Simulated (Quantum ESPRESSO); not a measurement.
# Neighbours in RbCl, shell by shell

RbCl, cubic, space group Pm3̄m (No. 221), with a = 3.785 Å. This is the relaxed structure, by LDA in Quantum ESPRESSO.

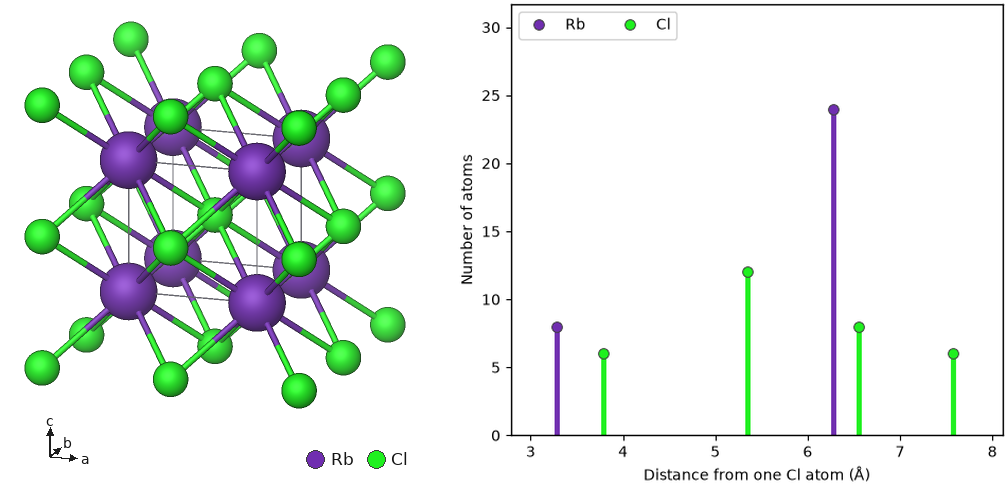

Counting outward from one Cl, the atoms come in shells: 8 Rb at 3.28 Å, 6 Cl at 3.78 Å, 12 Cl at 5.35 Å and 24 Rb at 6.28 Å. A pair distribution function has its peaks at these distances, each broadened by the atoms' motion. The nearest other Cl atoms lie 3.78 Å away, 1.15 times as far as the first shell.

| distance (Å) | element | atoms |
| --- | --- | --- |
| 3.278 | Rb | 8 |
| 3.785 | Cl | 6 |
| 5.353 | Cl | 12 |
| 6.276 | Rb | 24 |
| 6.556 | Cl | 8 |
| 7.570 | Cl | 6 |

RbCl normally takes another structure (Fm3̄m).

Cost of the run (Quantum ESPRESSO's pw.x, cell relaxation, LDA, RbCl, 2 atoms, k-mesh 6×6×6, cutoff 56 Ry): 14 s of wall time on 4 MPI ranks of Arm Neoverse V2, shared host.

[This study's Quantum ESPRESSO runs used version 7.5.]
